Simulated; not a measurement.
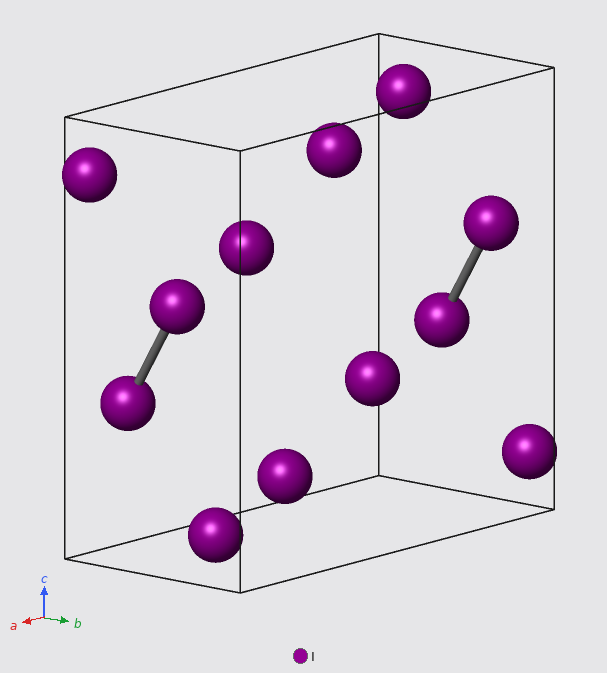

Shown here is a ball-and-stick view of the crystal, taken from a general direction. The conventional unit cell is outlined; an atom on or near a face, edge or corner is repeated at each equivalent position.

The cell is given by a = 10.16 Å, b = 4.85 Å, c = 9.54 Å, α = 90.00°, β = 90.00°, γ = 90.00°.

A stick is drawn for I–I up to 3.22 Å (cut-off distances).

**Count the atoms in the cell.**

8 (iodine), counting shared atoms by their share.

**Lattice type?**

Base-centred orthorhombic.

**What space-group symmetry does the structure have?**

Cmce (No. 64), with I on 8f.

**Describe the environment of the I atoms.**

Each I has one I at about 2.7 Å.

**How do the bonded atoms link up through the crystal?**

The bonds build separate I2 groups.

The cell started as a measured structure from the Crystallography Open Database. Earlier steps of the study may have refined or changed the cell and positions. A calculation with the program used it as input.

Run time: the RPBE equation of state behind this (4 atoms in its input) needed 8.5 s (wall time) on 2 threads (processor not recorded). The program was a development build.
